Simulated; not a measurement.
**Mg$_{5}$Cd: single-point calculation**

Mg$_{5}$Cd (6 atoms in the cell), computed with DFT r2SCAN, scalar-relativistic, plane waves, PAW, no spin polarisation.

The structure derives from a Materials Project entry. Figures and captions count atoms from 1; the log counts them from 0 in places.

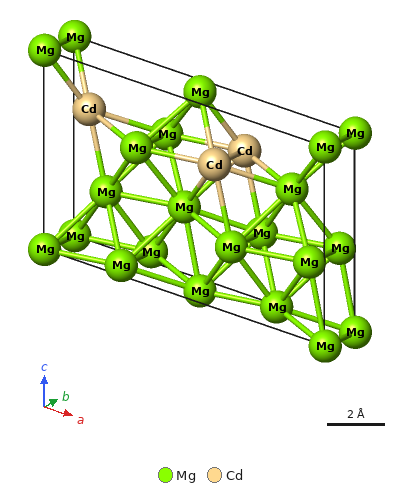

**Figure 1.** The structure (ball-and-stick view of the cell 2 times as large as that of the calculation, set on its symmetry axes, seen slightly off an axis). Near neighbours in the crystal (not all of them lie inside the picture): Mg has 2 Cd at 2.94 to 3.00 Å and 10 Mg at 2.92 to 3.05 Å; Mg has 3 Cd at 2.95 to 2.97 Å and 9 Mg at 2.93 to 3.01 Å; Mg has 1 Cd at 2.98 Å and 11 Mg at 2.96 to 3.00 Å; Cd has 2 Cd at 2.96 Å and 10 Mg at 2.94 to 3.00 Å.

Input:
```yaml
crystal:
  lattice:
    - [0.0, -2.9594737468, 0.0]
    - [-5.4785246513, 1.4797368734, 0.0]
    - [1.8100746458, 0.0, -6.8980706895]
  atoms:
    - { symbol: Mg, position: [0.00297035, 0.0059407, 0.99904182] }
    - { symbol: Mg, position: [0.33067636, 0.66135272, 0.66899888] }
    - { symbol: Mg, position: [0.94677575, 0.8935515, 0.39346594] }
    - { symbol: Mg, position: [0.66859294, 0.33718588, 0.33486286] }
    - { symbol: Mg, position: [0.27616963, 0.55233926, 0.05115653] }
    - { symbol: Cd, position: [0.60814797, 0.21629594, 0.71913997] }
basis:
  ecutwfc: 500
  fft_grid_basis: typed
kpoints:
  mp_grid: { grid: [12, 12, 6] }
hamiltonian:
  xc: r2scan
  pseudopotentials: { kind: paw }
scf:
  occupations: { method: gaussian, width: 0.05 }
output:
  forces: true
  stress: true
  eigenvalues: true
  bader: true
  write_density: true
  volumetric_format: npy
  elf: true
```

Launched with:
```bash
dft run input.yaml --threads 2 --pin off --max-ram 4096MiB --backend cpu --events-out ev --progress --plain --runs-dir out
```

Log:
```
Engine: dft, aarch64-unknown-linux-gnu
Pseudopotentials: kind: paw
Pseudopotential: Mg, paw, valence charge 10, recommended cutoff 500 eV (meta_gga), Mg.paw
Pseudopotential: Cd, paw, valence charge 20, recommended cutoff 500 eV (meta_gga), Cd.paw
Functional definition: r2SCAN
  parameter k0 = 0.174
  parameter k1 = 0.065
  parameter a1 = 4.9479
  exchange = r2scan_x(k0 = k0, k1 = k1, a1 = a1)
  correlation = r2scan_c
Crystal: 6 atoms, lattice volume = 111.842 Å³
Basis set: ecut = 500 eV, 2847 PW (Γ), exchange–correlation on 96×180×216 points (64 copies of the dense FFT grid, shifted against one another)
Bands: 42, of which v1, the nominal top of the filled ones, is band 35 counted from 1 (34 counted from 0)
Symmetry: 2 space group operations
Space group: Cm (ITA 8), of the structure as read, at distance tolerance 4.8e-5 Å
k-points: 242 of 864 (time reversal used)
Non-local potential: Mg, projectors of the file, l = 0: 3, l = 1: 2, l = 2: 1
Non-local potential: Cd, projectors of the file, l = 0: 3, l = 1: 2, l = 2: 2, l = 3: 1
PAW form: soft (Blöchl's): semilocal exchange-correlation on the pseudo side does not see the compensation charge
PAW frozen core: Mg, regenerated for the run's functional (the file was generated under x = pbe(κ = 0.804, μ = 0.2195149727645171), c = pbe(β = 0.06672455060314922))
PAW frozen core: Cd, regenerated for the run's functional (the file was generated under x = pbe(κ = 0.804, μ = 0.2195149727645171), c = pbe(β = 0.06672455060314922))
PAW one-centre angular grid: Mg, 302 points (default); XC on 224 Gauss nodes
PAW one-centre angular grid: Cd, 590 points (default); XC on 160 Gauss nodes
Initial density: superposition of atomic densities (neutral atoms: chi_scale 0, normalization atom), corrected by the library's trained network
Initial wavefunctions: pseudopotential atomic-orbital guess
Functional: x = r2scan, c = r2scan; τ floored in thin density (d = 2e-4 eV/Å³)
SCF iter   1: F=—  HF=-17899.832788 eV  |F-HF|=—  |Δ(HF+E_count)|=         —  Δρ=7.70e-3  dr2=3.61e-2  dr2_τ=9.27e-3  ethr=1.77e-3  ⟨swp⟩=9.4  Hψ=42745  notcnv=0  defer=33
preconditioner: auto → Kerker (q_TF=auto, 2.523 Å⁻¹)  [metal: Δε(μ)=0.007 eV  Ē_g=9.579 eV  σ=0.050 eV  W_gap=0.08  n_scr=30 (ndim 8)  ℏωp=16.5 eV  f_vac=0.000  D(μ)=2.20/eV (n_scr^D=10)]
SCF iter   2: F=—  HF=-17899.863964 eV  |F-HF|=—  |Δ(HF+E_count)|=   3.12e-2  Δρ=3.66e-3  dr2=1.38e-2  dr2_τ=3.13e-4  ethr=5.15e-5  ⟨swp⟩=2.0  Hψ=21544  notcnv=0  defer=479
SCF iter   3: F=—  HF=-17899.863662 eV  |F-HF|=—  |Δ(HF+E_count)|=   3.02e-4  Δρ=1.07e-3  dr2=2.87e-3  dr2_τ=3.36e-5  ethr=1.97e-5  ⟨swp⟩=2.4  Hψ=17117  notcnv=0  defer=479
SCF iter   4: F=—  HF=-17899.863411 eV  |F-HF|=—  |Δ(HF+E_count)|=   2.51e-4  Δρ=2.13e-4  dr2=1.26e-4  dr2_τ=4.09e-6  ethr=4.11e-6  ⟨swp⟩=2.0  Hψ=11041  notcnv=0  defer=479
SCF iter   5: F=—  HF=-17899.863397 eV  |F-HF|=—  |Δ(HF+E_count)|=   1.33e-5  Δρ=8.09e-5  dr2=7.19e-6  dr2_τ=1.41e-7  ethr=1.80e-7  ⟨swp⟩=2.0  Hψ=15350  notcnv=0  defer=479
SCF iter   6: F=—  HF=-17899.863390 eV  |F-HF|=—  |Δ(HF+E_count)|=   7.20e-6  Δρ=2.07e-5  dr2=4.18e-7  dr2_τ=2.06e-8  ethr=1.03e-8  ⟨swp⟩=2.0  Hψ=16980  notcnv=0  defer=479
SCF iter   7: F=-17899.863390 eV  HF=-17899.863390 eV  |F-HF|=1.79e-8  |Δ(HF+E_count)|=   1.18e-7  Δρ=6.78e-6  dr2=5.49e-8  dr2_τ=2.35e-9  ethr=1.43e-10  ⟨swp⟩=9.1  Hψ=44034  notcnv=0
SCF 1 converged in 7 iterations: F = -17899.863390 eV  dr2 = 5.49e-8
  greatest PAW one-centre occupation: 1.001 electrons in one spin orbital (limit 2), on the Cd atom at site 5 (counted from 0), in its partial waves of l = 0
```

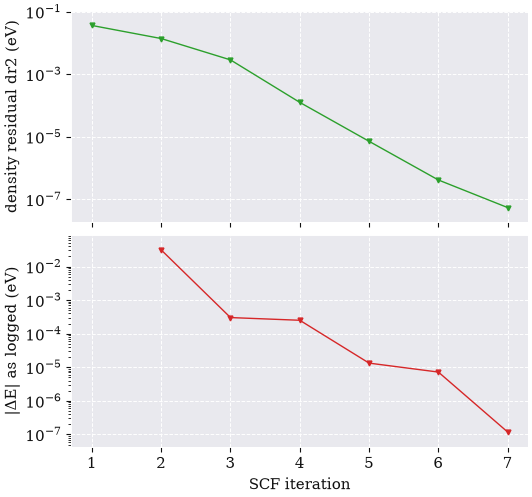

**Figure 2.** Convergence of the self-consistent field: density residual dr2 and size of the energy change against the SCF iteration. The residual falls at every step.

```
SCF converged after 7 iterations
Free energy (F): -17899.863390 eV
Harris-Foulkes:  -17899.863390 eV  (|F-HF|=1.79e-8)
Internal energy: -17899.860629 eV  (E = F + TS)
E sigma→0 (E₀):  -17899.862010 eV
Entropy (-TS):   -0.002761 eV (-0.460 meV/atom)
Fermi energy:    9.246809 eV
--- Per-component energies (eV) ---
  E_band       = -2208.327096
  E_kinetic    = 885.855328
  E_local      = -11230.829563  (includes V_loc(G=0)·N_el)
  E_nonlocal   = 510.709643
  E_hartree    = 4404.453317
  E_xc         = -306.818313
  E_vxc        = -447.690215  (∫ρ·V_xc dr)
  E_paw        = -5581.025056  (= ΣΔE_a)
  E_vpaw       = -766.094774  (= ΣTr[D̂ρ^β])
  E_aug_tail   = 0.000000  (compensation charges beyond the density's cutoff)
  E_vtau       = 30.815404  (kinetic-family band-sum trace: ∫τ·v_τ [+ j·A + Jᵃ·Aᵃ] dr)
  E_ewald      = -6581.510175
  E_core_change = -0.695811  (= ΣΔE_core)
  E_smearing   = -0.002761  (= −TS)
  E_closure    = -0.000000  (closes the sum)
  Σ components = -17899.863390   (vs F -17899.863390, Δ=0.00e0)
--- Forces (eV/Å), atoms counted from 1 ---
  atom   1  Mg     0.05129748    -0.00000000    -0.05093594
  atom   2  Mg     0.02371836     0.00000000     0.00144601
  atom   3  Mg     0.04291002     0.00000000     0.08156934
  atom   4  Mg    -0.02172028     0.00000000     0.01662906
  atom   5  Mg    -0.07558165    -0.00000000    -0.04072073
  atom   6  Cd    -0.02064033     0.00000000    -0.00798842
  max |Σ_I F_I| component: 1.64e-5 eV/Å
--- Stress (GPa, compression-positive) ---
        9.567458       0.000000      -0.056187
        0.000000      11.442561       0.000000
       -0.056187       0.000000       8.489761
  P = ⅓ Tr σ = 9.8333 GPa (98.333 kbar)
--- Band table (eV; the first three rows and the last of 242) ---
  k-point 0: bands = ["-97.0342", "-69.6151", "-69.6081", "-69.5867", "-69.5770", "-69.4471", "-57.1538", "-57.1512", "-57.1274", "-34.7350", "-34.7247", "-34.7217", "-34.7086", "-34.6946", "-34.6913", "-34.6877", "-34.6835", "-34.6711", "-34.6684", "-34.6672", "-34.6566", "-34.5493", "-34.5432", "-34.5269", "-1.0473", "-0.5557", "-0.5195", "-0.0753", "-0.0676", "0.3667", "3.8402", "3.9846", "6.1399", "6.3598", "6.8426", "8.1288", "11.4093", "12.0646", "13.3479", "14.0257", "14.7522", "15.4175"]
  k-point 1: bands = ["-97.0342", "-69.6151", "-69.6081", "-69.5867", "-69.5770", "-69.4471", "-57.1538", "-57.1512", "-57.1274", "-34.7348", "-34.7256", "-34.7209", "-34.7093", "-34.6945", "-34.6901", "-34.6878", "-34.6838", "-34.6712", "-34.6684", "-34.6672", "-34.6566", "-34.5494", "-34.5433", "-34.5269", "-1.0473", "-0.5553", "-0.5186", "-0.0753", "-0.0676", "0.4545", "2.8970", "5.0793", "5.9897", "6.5241", "6.7728", "8.5189", "10.4846", "11.7693", "12.7234", "13.9124", "15.8248", "16.6569"]
  k-point 2: bands = ["-97.0343", "-69.6151", "-69.6081", "-69.5867", "-69.5770", "-69.4471", "-57.1538", "-57.1512", "-57.1274", "-34.7345", "-34.7269", "-34.7202", "-34.7103", "-34.6944", "-34.6879", "-34.6877", "-34.6843", "-34.6717", "-34.6684", "-34.6671", "-34.6566", "-34.5494", "-34.5435", "-34.5269", "-1.0473", "-0.5548", "-0.5168", "-0.0753", "-0.0676", "0.7010", "2.0885", "5.8432", "6.1347", "6.5427", "7.2361", "9.1692", "9.6364", "10.0733", "11.7844", "15.0447", "17.7097", "18.1529"]
  k-point 241: bands = ["-97.0317", "-69.6120", "-69.6050", "-69.5838", "-69.5742", "-69.4442", "-57.1690", "-57.1504", "-57.1478", "-34.7389", "-34.7315", "-34.7267", "-34.7188", "-34.7160", "-34.7083", "-34.6947", "-34.6930", "-34.6879", "-34.6843", "-34.6724", "-34.6674", "-34.5663", "-34.5477", "-34.5418", "-0.8081", "-0.7857", "-0.3949", "-0.3629", "0.0691", "5.7456", "6.1235", "6.5338", "6.9288", "7.7940", "7.9457", "10.2901", "10.7177", "11.6965", "11.9192", "12.1540", "12.6126", "13.0334"]
--- Bader charges: 6 sites ---
  site symbol  charge [e]  shift [e] shared [e]
     0     Mg      1.2973     0.0004     0.5082
     1     Mg      1.3083     0.0005     0.6937
     2     Mg      1.2771     0.0005     0.7154
     3     Mg      1.2321     0.0005     0.2444
     4     Mg      1.2726     0.0009     0.3888
     5     Cd     -2.5276     0.0000    -2.5505
  maxima off the nuclei: 4, with 3.8598 electrons
  on the straight line to a nucleus their density falls by 6.5e-3 to 3.5e-2 of itself; PAW files or a low cutoff
  can make one that falls by little (a run on other files and one at a higher cutoff tell): if they did, read the shared
  charge, to which what the maxima have on the atom's side is counted
  estimated error of the sums over rays = 6.8e-4 e
```

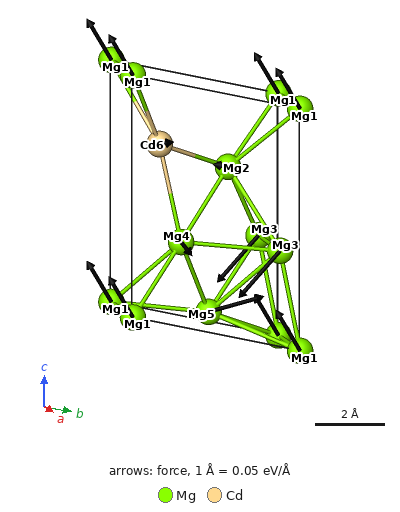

**Figure 3.** Forces on the atoms as black arrows (ball-and-stick view of the cell of the calculation, seen slightly off an axis; atoms are numbered from 1 in the order of the input). The largest act on Mg3 (0.09 eV/Å); Mg5 (0.09 eV/Å); Mg1 (0.07 eV/Å). The geometry is not a stationary point of this energy.

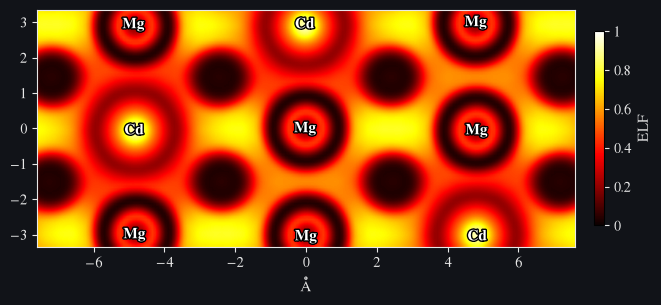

**Figure 4.** ELF on the (111) plane of the conventional cell. Mg–Cd (2.94 Å): the ELF is about 0.40 at the midpoint (metallic bonding. Mg–Mg (3.05 Å): the ELF is about 0.55 at the midpoint, as expected for metallic bonding. The strong features right at Cd lie inside the PAW spheres (semicore, d or f shells) and say nothing about bonding. In a PAW calculation such maps are meaningful between the atoms, not at the nuclei.

Key numbers:

| quantity | value |
| --- | --- |
| outcome | converged |
| space group (tolerance 0.01 Å) | Cm (8) |
| electrons treated | 70 |
| free energy | −17899.8634 eV |
| Fermi energy | 9.247 eV |
| gap on the k-point mesh | none (metallic) |
| pressure | 9.83 GPa |
| largest force (length of the vector) | 0.092 eV/Å |
| hardware | 2 threads of Arm Neoverse N1, 98 GiB of memory available, shared host |
| wall time | 5.3 min (CPU time 11 min) |
| peak memory | 1.2 GiB |

Remarks:

The cell is under a pressure of 9.8 GPa at this level, so it is not at its equilibrium volume.
